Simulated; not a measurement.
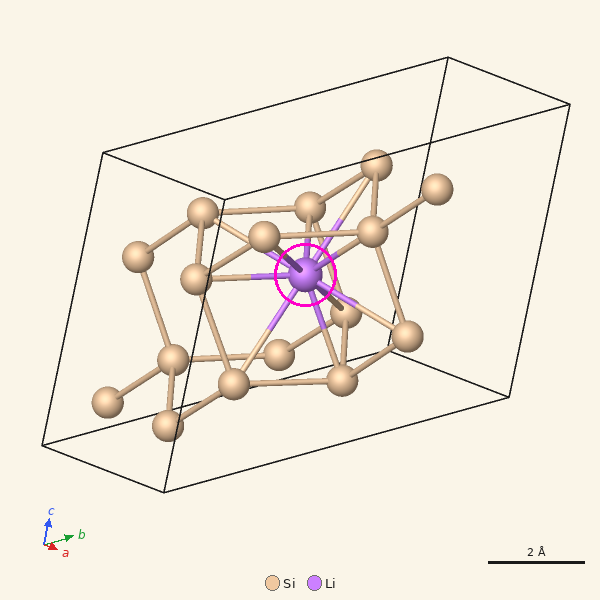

We look at a ball-and-stick model of the crystal slightly off an axis. The wireframe shows the supercell. The host is Si, in a cell of 16 sites, and the cell is neutral. A ring marks the defect's site.

### What imperfection does the supercell contain?

An interstitial lithium atom. It is bonded to ten Si at about 2.4 to 2.8 Å.

The calculation used DFT PBE, scalar-relativistic, plane waves, PAW, with plane-wave cutoff 420 eV, a 2×2×2 mesh of k-points, Gaussian smearing of 0.01 eV, collinear spins.

### Is the defect magnetic?

No net moment in this solution; with an odd number of electrons that comes from partly filled bands.

The atoms were relaxed in the host's cell with the program, DFT PBE, scalar-relativistic, plane waves, PAW.

Cost: the PBE relaxation behind this (17 atoms in its input) took 52 s on 4 threads of Arm Neoverse V1, with a peak memory of 0.94 GiB. The machine was shared, and the program was a development build.
